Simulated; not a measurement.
# How the atoms sit in Ba₂VO₄

Ba₂VO₄, monoclinic, space group P2₁/c (No. 14), a = 6.074 Å, b = 7.623 Å, c = 11.484 Å and β = 117.8°. This is the relaxed structure, by PBEsol.

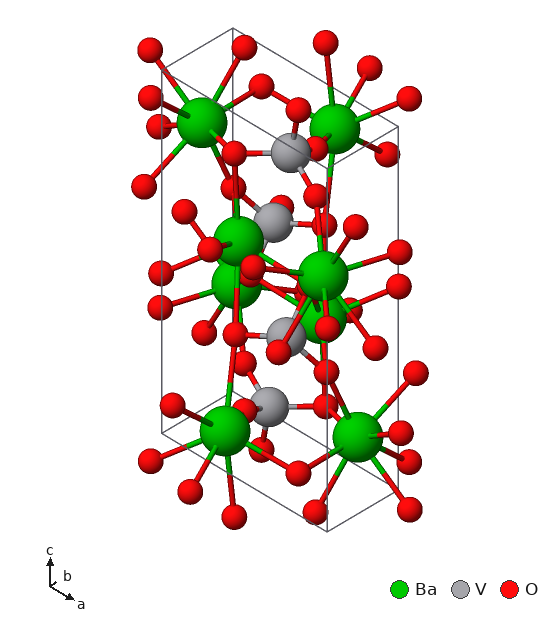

The frame is the conventional cell. Atoms beyond the cell are drawn where they complete the neighbours of those inside.

Of the 8 Ba atoms in the cell, 4 have eight O neighbours, 2.67–2.91 Å away. The other 4 have seven O neighbours, 2.57–3.02 Å away. Around each V lie four O, at the corners of a distorted tetrahedron, 1.76–1.81 Å away. No two VO₄ tetrahedra have an atom in common. Taken together, the bonds run through the whole crystal in three dimensions.

The conventional cell holds 4 formula units in 470.4 Å³, which makes a density of 5.50 g/cm³. Whether Ba₂VO₄ takes this structure at room conditions isn't tested here.

The run (cell relaxation, PBEsol, spin-polarised, Ba2VO4, 28 atoms, k-mesh 5×4×3, cutoff 420 eV) took 20 min on 4 threads of Arm Neoverse V2, shared host.
